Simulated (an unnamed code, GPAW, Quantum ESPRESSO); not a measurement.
# Monolayer H-TiS2: surface electronic structure, part 5 of 6

Aim: the bands that angle-resolved photoemission would see on monolayer H-TiS2, and the vacuum level.

unnamed code, Quantum ESPRESSO 7.5 and GPAW 26.7.0; DFT, PBEsol, plane-wave PAW, default files, scalar-relativistic (the session's first sound run).

So far, gap on the k-mesh (eV): step 3 (relaxing the atoms, PBEsol) 0.708; step 4 (bands by layer, PBEsol) 0.649; step 5 (the same cell in Quantum ESPRESSO) 0.650.

### Step 8. Quantum ESPRESSO: bands

Level of this step: DFT, PBEsol, plane waves, ultrasoft GBRV pseudopotentials, scalar-relativistic (Quantum ESPRESSO).

The bands are solved at chosen points on the fixed potential, and their plane-wave coefficients give each state's share by layer.

bands.in

```
&control
  calculation = 'bands'
  prefix = 'pes'
  outdir = './tmp'
  pseudo_dir = './pp'
  verbosity = 'high'
/
&system
  ibrav = 0
  nat = 3
  ntyp = 2
  ecutwfc = 40.0
  ecutrho = 200.0
  occupations = 'smearing'
  nbnd = 20
  smearing = 'fd'
  degauss = 0.00147
/
&electrons
  conv_thr = 3e-09
  mixing_beta = 0.3
  electron_maxstep = 120
  mixing_mode = 'local-TF'
  diago_full_acc = .true.
/
ATOMIC_SPECIES
S 32.0600 s_pbesol_v1.4.uspp.F.UPF
Ti 47.8670 ti_pbesol_v1.4.uspp.F.UPF
CELL_PARAMETERS angstrom
 3.348152135 0.000000000 0.000000000
 -1.674076068 2.899584805 0.000000000
 0.000000000 0.000000000 18.010535854
ATOMIC_POSITIONS crystal
S 0.666666667 0.333333333 0.582478688
Ti 0.333333333 0.666666667 0.500000000
S 0.666666667 0.333333333 0.417521312
K_POINTS crystal
48
 0.33333333 0.33333333 0.00000000 1
 0.31666667 0.31666667 0.00000000 1
 0.30000000 0.30000000 0.00000000 1
 0.28333333 0.28333333 0.00000000 1
 0.26666667 0.26666667 0.00000000 1
 0.25000000 0.25000000 0.00000000 1
 ! [... 40 more points ...]
 0.36666667 0.26666667 0.00000000 1
 0.35000000 0.30000000 0.00000000 1
```

On the command line:

```console
$ OMP_NUM_THREADS=1 mpirun -n 8 pw.x -nk 8 -in bands.in > bands.out
```

What it wrote:

```text
[banner, memory and clock lines left out]
Program PWSCF v.7.5 starts

          URL

     Atomic positions and unit cell read from directory:
     ./tmp/pes.save/

     Message from routine setup:
     using ibrav=0 with symmetry is DISCOURAGED, use correct ibrav instead

     G-vector sticks info

     bravais-lattice index     =            0
     lattice parameter (alat)  =       6.3271  a.u.
     unit-cell volume          =    1179.9517 (a.u.)^3
     number of atoms/cell      =            3
     number of atomic types    =            2
     number of electrons       =        24.00
     number of Kohn-Sham states=           20
     kinetic-energy cutoff     =      40.0000  Ry
     charge density cutoff     =     200.0000  Ry
     Exchange-correlation= SLA  PW   PSX  PSC
                           (   1   4  10   8   0   0   0)

     celldm(1)=   6.327091  celldm(2)=   0.000000  celldm(3)=   0.000000
     celldm(4)=   0.000000  celldm(5)=   0.000000  celldm(6)=   0.000000

     crystal axes: (cart. coord. in units of alat)
               a(1) = (   1.000000   0.000000   0.000000 )
               a(2) = (  -0.500000   0.866025   0.000000 )
               a(3) = (   0.000000   0.000000   5.379247 )

     reciprocal axes: (cart. coord. in units 2 pi/alat)
               b(1) = (  1.000000  0.577350 -0.000000 )
               b(2) = (  0.000000  1.154701  0.000000 )
               b(3) = (  0.000000 -0.000000  0.185900 )

     PseudoPot. # 1 for S  read from file:
     ./pp/s_pbesol_v1.4.uspp.F.UPF
     Pseudo is Ultrasoft + core correction, Zval =  6.0
     Generated by new atomic code, or converted to UPF format
     Using radial grid of  907 points,  6 beta functions with:
                l(1) =   0
                l(2) =   0
                l(3) =   1
                l(4) =   1
                l(5) =   2
                l(6) =   2
     Q(r) pseudized with  8 coefficients,  rinner =    1.300   1.300   1.300
                                                       1.300   1.300

     PseudoPot. # 2 for Ti read from file:
     ./pp/ti_pbesol_v1.4.uspp.F.UPF
     Pseudo is Ultrasoft + core correction, Zval = 12.0
     Generated by new atomic code, or converted to UPF format
     Using radial grid of  851 points,  6 beta functions with:
                l(1) =   0
                l(2) =   0
                l(3) =   1
                l(4) =   1
                l(5) =   2
                l(6) =   2
     Q(r) pseudized with  6 coefficients,  rinner =    1.000   1.000   1.000
                                                       1.000   1.000

     atomic species   valence    mass     pseudopotential
     S                 6.00    32.06000     S ( 1.00)
     Ti               12.00    47.86700     Ti( 1.00)

     12 Sym. Ops. (no inversion) found

                                    s                        frac. trans.

      isym =  1     identity

 cryst.   s( 1) = (     1          0          0      )
                  (     0          1          0      )
                  (     0          0          1      )

 cart.    s( 1) = (  1.0000000  0.0000000  0.0000000 )
                  (  0.0000000  1.0000000  0.0000000 )
                  (  0.0000000  0.0000000  1.0000000 )

      isym =  2     180 deg rotation - cart. axis [0,1,0]

 cryst.   s( 2) = (    -1          0          0      )
                  (     1          1          0      )
                  (     0          0         -1      )

 cart.    s( 2) = ( -1.0000000 -0.0000000  0.0000000 )
                  (  0.0000000  1.0000000  0.0000000 )
                  (  0.0000000  0.0000000 -1.0000000 )

      isym =  3     120 deg rotation - cryst. axis [0,0,1]

 cryst.   s( 3) = (     0          1          0      )
                  (    -1         -1          0      )
                  (     0          0          1      )

 cart.    s( 3) = ( -0.5000000 -0.8660254  0.0000000 )
                  (  0.8660254 -0.5000000  0.0000000 )
                  (  0.0000000  0.0000000  1.0000000 )

      isym =  4     120 deg rotation - cryst. axis [0,0,-1]

 cryst.   s( 4) = (    -1         -1          0      )
                  (     1          0          0      )
                  (     0          0          1      )

 cart.    s( 4) = ( -0.5000000  0.8660254  0.0000000 )
                  ( -0.8660254 -0.5000000  0.0000000 )
                  (  0.0000000  0.0000000  1.0000000 )

      isym =  5     180 deg rotation - cryst. axis [1,-1,0]

 cryst.   s( 5) = (     0         -1          0      )
[...]
cart.    s( 5) = (  0.5000000 -0.8660254  0.0000000 )
[...]
isym =  6     180 deg rotation - cryst. axis [2,1,0]

 cryst.   s( 6) = (     1          1          0      )
[...]
cart.    s( 6) = (  0.5000000  0.8660254  0.0000000 )
[...]
isym =  7     inv. 180 deg rotation - cart. axis [0,0,1]

 cryst.   s( 7) = (     1          0          0      )
[...]
cart.    s( 7) = (  1.0000000  0.0000000  0.0000000 )
[...]
isym =  8     inv. 180 deg rotation - cart. axis [1,0,0]

 cryst.   s( 8) = (    -1          0          0      )
[...]
cart.    s( 8) = ( -1.0000000 -0.0000000  0.0000000 )
[...]
isym =  9     inv.  60 deg rotation - cryst. axis [0,0,1]

 cryst.   s( 9) = (    -1         -1          0      )
[...]
cart.    s( 9) = ( -0.5000000  0.8660254  0.0000000 )
[...]
isym = 10     inv.  60 deg rotation - cryst. axis [0,0,-1]

 cryst.   s(10) = (     0          1          0      )
[...]
cart.    s(10) = ( -0.5000000 -0.8660254  0.0000000 )
[...]
isym = 11     inv. 180 deg rotation - cryst. axis [0,1,0]

 cryst.   s(11) = (     1          1          0      )
                  (     0         -1          0      )
                  (     0          0          1      )

 cart.    s(11) = (  0.5000000  0.8660254  0.0000000 )
                  (  0.8660254 -0.5000000  0.0000000 )
                  (  0.0000000  0.0000000  1.0000000 )

      isym = 12     inv. 180 deg rotation - cryst. axis [1,1,0]

 cryst.   s(12) = (     0         -1          0      )
                  (    -1          0          0      )
                  (     0          0          1      )

 cart.    s(12) = (  0.5000000 -0.8660254  0.0000000 )
                  ( -0.8660254 -0.5000000  0.0000000 )
                  (  0.0000000  0.0000000  1.0000000 )

   Cartesian axes

     site n.     atom                  positions (alat units)
         1        S      tau(   1) = (   0.5000000   0.2886751   3.1332965  )
[...]
k(    4) = (   0.2833333   0.4907477   0.0000000), wk =   0.0416667
        k(    5) = (   0.2666667   0.4618802   0.0000000), wk =   0.0416667
        k(    6) = (   0.2500000   0.4330127   0.0000000), wk =   0.0416667
        k(    7) = (   0.2333333   0.4041452   0.0000000), wk =   0.0416667
        k(    8) = (   0.2166667   0.3752777   0.0000000), wk =   0.0416667
        k(    9) = (   0.2000000   0.3464102   0.0000000), wk =   0.0416667
        k(   10) = (   0.1833333   0.3175426   0.0000000), wk =   0.0416667
        k(   11) = (   0.1666667   0.2886751   0.0000000), wk =   0.0416667
        k(   12) = (   0.1500000   0.2598076   0.0000000), wk =   0.0416667
        k(   13) = (   0.1333333   0.2309401   0.0000000), wk =   0.0416667
        k(   14) = (   0.1166667   0.2020726   0.0000000), wk =   0.0416667
        k(   15) = (   0.1000000   0.1732051   0.0000000), wk =   0.0416667
        k(   16) = (   0.0833333   0.1443376   0.0000000), wk =   0.0416667
[...]
cryst. coord.
[...]
k(   41) = (   0.4666667   0.0666667   0.0000000), wk =   0.0416667
        k(   42) = (   0.4500000   0.1000000   0.0000000), wk =   0.0416667
        k(   43) = (   0.4333333   0.1333333   0.0000000), wk =   0.0416667
        k(   44) = (   0.4166667   0.1666667   0.0000000), wk =   0.0416667
        k(   45) = (   0.4000000   0.2000000   0.0000000), wk =   0.0416667
        k(   46) = (   0.3833333   0.2333333   0.0000000), wk =   0.0416667
        k(   47) = (   0.3666667   0.2666667   0.0000000), wk =   0.0416667
        k(   48) = (   0.3500000   0.3000000   0.0000000), wk =   0.0416667

     Dense  grid:    56511 G-vectors     FFT dimensions: (  30,  30, 160)

     Smooth grid:    40331 G-vectors     FFT dimensions: (  25,  25, 144)

     Check: negative core charge=   -0.000001

     The potential is recalculated from file :
     ./tmp/pes.save/charge-density

     negative rho (up, down):  3.820E-03 0.000E+00
     Starting wfcs are   18 randomized atomic wfcs +    2 random wfcs

     Band Structure Calculation
     Davidson diagonalization with overlap

     Computing kpt #:     1  of     6 on this pool

     Computing kpt #:     2  of     6 on this pool

     Computing kpt #:     3  of     6 on this pool

     Computing kpt #:     4  of     6 on this pool

     Computing kpt #:     5  of     6 on this pool

     Computing kpt #:     6  of     6 on this pool

     ethr =  1.25E-11,  avg # of iterations = 63.4

     End of band structure calculation

          k = 0.3333 0.5774 0.0000 (  4986 PWs)   bands (ev):

   -58.6929 -35.1624 -35.1383 -34.9475 -13.5586 -12.9034  -5.7771  -5.5547
    -5.4384  -4.7772  -4.2265  -2.7100  -0.9810  -0.0368   1.2671   1.5342
     2.2164   4.6960   5.9678   7.8911

          k = 0.3167 0.5485 0.0000 (  4994 PWs)   bands (ev):

   -58.6929 -35.1643 -35.1356 -34.9476 -13.5658 -12.9081  -5.7669  -5.7075
    -5.2634  -4.7770  -4.2236  -2.7028  -1.0041  -0.0107   1.2444   1.5326
     2.2152   4.7112   5.9985   7.8276

          k = 0.3000 0.5196 0.0000 (  5024 PWs)   bands (ev):

   -58.6931 -35.1676 -35.1295 -34.9481 -13.5893 -12.9229  -5.8669  -5.7329
    -5.0369  -4.7778  -4.2152  -2.6807  -1.0671   0.0619   1.1788   1.5215
     2.2148   4.7675   6.0767   7.6591

          k = 0.2833 0.4907 0.0000 (  5018 PWs)   bands (ev):

   -58.6935 -35.1703 -35.1222 -34.9488 -13.6309 -12.9486  -5.9832  -5.6714
    -4.8573  -4.7338  -4.2012  -2.6446  -1.1532   0.1645   1.0794   1.4928
     2.2183   4.8705   6.1826   7.4299

          k = 0.2667 0.4619 0.0000 (  5020 PWs)   bands (ev):

   -58.6941 -35.1712 -35.1144 -34.9500 -13.6913 -12.9852  -6.0524  -5.5801
    -4.8531  -4.5257  -4.1802  -2.5969  -1.2452   0.2795   0.9607   1.4430
     2.2251   5.0149   6.2921   7.1673

          k = 0.2500 0.4330 0.0000 (  5030 PWs)   bands (ev):

   -58.6948 -35.1701 -35.1065 -34.9515 -13.7701 -13.0323  -6.0742  -5.4582
    -4.8936  -4.2919  -4.1502  -2.5413  -1.3294   0.3918   0.8398   1.3738
     2.2300   5.1886   6.3566   6.8842

          k = 0.2333 0.4041 0.0000 (  5024 PWs)   bands (ev):

   -58.6957 -35.1667 -35.0988 -34.9533 -13.8657 -13.0886  -6.0511  -5.3065
    -4.9521  -4.1089  -4.0662  -2.4818  -1.3962   0.4871   0.7363   1.2900
     2.2254   5.3720   6.2915   6.5893

          k = 0.2167 0.3753 0.0000 (  5032 PWs)   bands (ev):

   -58.6968 -35.1611 -35.0913 -34.9555 -13.9753 -13.1526  -5.9885  -5.1271
    -5.0234  -4.0541  -3.8592  -2.4225  -1.4379   0.5365   0.6849   1.1977
     2.2040   5.5154   6.1243   6.2911

          k = 0.2000 0.3464 0.0000 (  5028 PWs)   bands (ev):

[...]
2.1603   5.4828   5.9971   6.0664

          k = 0.1833 0.3175 0.0000 (  5037 PWs)   bands (ev):

[...]
2.0919   5.2692   5.7138   6.0732

          k = 0.1667 0.2887 0.0000 (  5045 PWs)   bands (ev):

[...]
1.9992   5.0137   5.4458   5.9093

          k = 0.1500 0.2598 0.0000 (  5043 PWs)   bands (ev):

[...]
1.8854   4.7635   5.1965   5.6900

          k = 0.1333 0.2309 0.0000 (  5055 PWs)   bands (ev):

[...]
1.7557   4.5311   4.9686   5.4699

          k = 0.1167 0.2021 0.0000 (  5071 PWs)   bands (ev):

[...]
1.6168   4.3208   4.7638   5.2554

          k = 0.1000 0.1732 0.0000 (  5063 PWs)   bands (ev):

[...]
1.4760   4.1341   4.5834   5.0415

          k = 0.0833 0.1443 0.0000 (  5079 PWs)   bands (ev):

[...]
1.3407   3.9711   4.4286   4.8189

[...]
k = 0.4667 0.3464 0.0000 (  5044 PWs)   bands (ev):

[...]
2.1072   4.4120   6.2016   6.2145

          k = 0.4500 0.3753 0.0000 (  5034 PWs)   bands (ev):

[...]
2.0944   4.4702   6.4497   6.4994

          k = 0.4333 0.4041 0.0000 (  5022 PWs)   bands (ev):

[...]
2.1072   4.5347   6.7426   6.8669

          k = 0.4167 0.4330 0.0000 (  5038 PWs)   bands (ev):

[...]
2.1329   4.5973   6.8834   7.2065

          k = 0.4000 0.4619 0.0000 (  5004 PWs)   bands (ev):

   -58.6936 -35.1810 -35.1104 -34.9490 -13.6333 -12.9543  -6.2540  -5.6915
    -4.9234  -4.2601  -4.1549  -2.6362  -1.2054   0.2065   0.9982   1.6206
     2.1613   4.6512   6.6246   7.3930

          k = 0.3833 0.4907 0.0000 (  5006 PWs)   bands (ev):

   -58.6933 -35.1753 -35.1196 -34.9484 -13.6055 -12.9351  -6.0932  -5.7201
    -4.9354  -4.5487  -4.1888  -2.6621  -1.1287   0.1264   1.0993   1.5738
     2.1862   4.6894   6.3438   7.5514

          k = 0.3667 0.5196 0.0000 (  4998 PWs)   bands (ev):

   -58.6931 -35.1696 -35.1283 -34.9479 -13.5816 -12.9188  -5.9132  -5.7477
    -5.0400  -4.7295  -4.2112  -2.6861  -1.0573   0.0481   1.1858   1.5468
     2.2041   4.7061   6.1304   7.7060

          k = 0.3500 0.5485 0.0000 (  4976 PWs)   bands (ev):

   -58.6929 -35.1646 -35.1354 -34.9476 -13.5648 -12.9076  -5.7687  -5.7179
    -5.2574  -4.7728  -4.2230  -2.7035  -1.0025  -0.0127   1.2454   1.5359
     2.2138   4.7028   6.0058   7.8352

     XML data file, pseudopotentials, collected wavefunctions

```

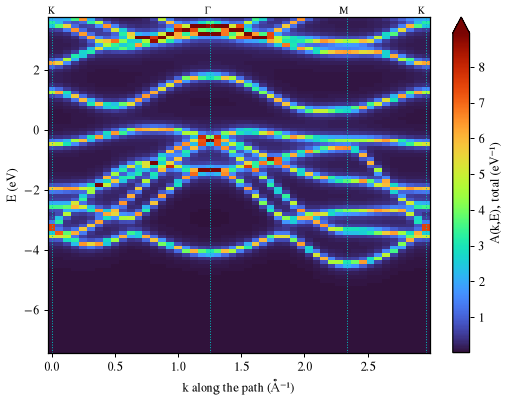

A(k,E), total over k along the path and E. Zero: valence-band maximum.

Peaks of A(k,E) at the labelled points: for each region the eleven nearest the zero at most, each over 6 % of that point's highest, and the highest may be left out; weight and spread sum the levels within three half widths or 0.3 eV, so near peaks share levels. Peaks of the spectral function, the first 40 of 74 rows:

```
point  weight on  E (eV)  A (1/eV)  weight near the peak  rms spread of levels (eV)
    K      total   -3.53     6.825                     2                      0.111
    K      total   -3.31     7.626                     3                      0.141
    K      total   -3.19     7.548                     2                      0.058
    K      total   -2.53     6.499                     1                          0
    K      total   -1.97     6.293                     1                          0
    K      total   -0.47     6.214                     1                          0
    K      total    1.27     6.386                     1                          0
    K      total    2.21     6.401                     1                          0
    K      total    3.51     6.528                     2                      0.134
    K      total    3.79     6.483                     2                      0.134
    K        top   -3.53     2.185                 0.683                      0.111
    K        top   -3.31      2.72                     1                      0.137
    K        top   -3.19     2.444                 0.682                      0.058
    K        top   -2.53     1.882                 0.288                          0
    K        top   -1.97     2.633                  0.42                          0
    K        top   -0.47     1.881                 0.303                          0
    K        top    1.27     0.553                 0.086                          0
    K        top    2.21     0.378                 0.058                          0
    K        top    3.51       0.6                 0.331                      0.117
    K        top    3.79     1.545                 0.331                      0.117
    K     middle   -3.53     0.685                  0.16                      0.107
    K     middle   -3.29     0.562                 0.304                       0.15
    K     middle   -3.19         1                 0.203                      0.053
    K     middle   -2.53     1.661                 0.259                          0
    K     middle   -0.47     0.835                 0.134                          0
    K     middle    1.27     4.308                 0.676                          0
    K     middle    2.21     3.443                 0.538                          0
    K     middle    3.51     4.331                 0.983                      0.124
    K     middle    3.79     2.064                 0.983                      0.124
    Γ      total   -4.11     6.245                     1                          0
    Γ      total   -1.35     12.61                     2                          0
    Γ      total   -0.33     15.87                     3                      0.026
    Γ      total    1.79     6.259                     1                          0
    Γ      total    3.23     12.88                     4                      0.132
    Γ      total    3.49     13.12                     4                      0.132
    Γ        top   -4.11     1.643                 0.263                          0
    Γ        top   -1.35     2.583                 0.409                          0
    Γ        top   -0.33     4.614                 0.898                      0.026
    Γ        top    1.79     1.333                 0.213                          0
    Γ        top    3.23     3.591                 1.166                      0.132
```

Levels are drawn here with a half width of 0.05 eV, so heights of A(k,E) don't compare between steps with other widths.

(Continued in part 6 of 6.)

[Logs are printed without paths, hosts, clocks, repeated set-up lines and the standing remarks that a program may print on its own settings, such as how far it seeks lower states.]

[Hosts, paths, dates, database ids (printed as entryN), source tags and the programs' standing remarks are cut or masked in the printed files.]

[Maps of the electrostatic potential energy from the unnamed code leave out the sawtooth potential of an applied field or a dipole correction, so their vacuum need not be flat; work functions include it.]
